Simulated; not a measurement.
The calculation's input:

```
crystal:
  lattice:
    - [-1.68355, 1.68355, 2.5420818476]
    - [1.68355, -1.68355, 2.5420818476]
    - [1.68355, 1.68355, -2.5420818476]
  atoms:
    - { symbol: Na, position: [0.0, 0.0, 0.0] }
basis:
  ecutwfc: 520.0
kpoints:
  mp_grid: { grid: [18, 18, 18] }
hamiltonian:
  xc: lda
  pseudopotentials: { kind: paw }
scf:
  occupations: { method: gaussian, width: 0.15 }
output:
  forces: true
  stress: true
  eigenvalues: true
  write_density: true
  write_potential: true
  elf: true
  volumetric_format: npy
```

Command:

```sh
dft run input.yaml --threads 1 --pin off --max-ram 2048MiB --backend cpu --events-out ev --progress --plain --runs-dir out
```

Below, planes, directions and counts refer to the conventional cell (a = 3.37 Å, b = 3.37 Å, c = 5.08 Å, α = 90.00°, β = 90.00°, γ = 90.00°).

Space group I4/mmm; a structure from a database of computed crystals, not necessarily the ambient phase; computed without spin polarisation.

Method: DFT LDA, scalar-relativistic, plane waves, PAW.

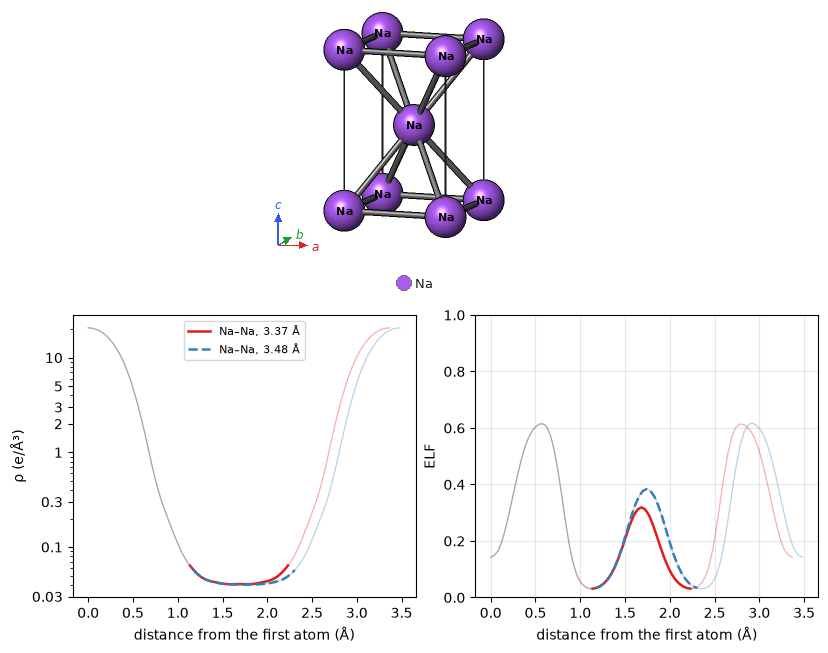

Na. Valence electron density and ELF along straight lines between neighbouring atoms. Thin, pale parts lie inside the atomic spheres. The structure is drawn too.

The density is the valence pseudo-density of a PAW calculation; it isn't the true density close to the nuclei.

Q: Compare the contacts.

A: Na–Na (3.37 Å): ρ at the midpoint is about 0.04 e/Å³; the ELF is about 0.30 at the midpoint.
Na–Na (3.48 Å): ρ at the midpoint is about 0.04 e/Å³; the ELF is about 0.40 at the midpoint.

Run time: the LDA single point behind this took 19 s of wall time on one thread of Arm Neoverse N1, with a peak memory of 0.41 GiB. The host was shared with other jobs. The program was a development build.
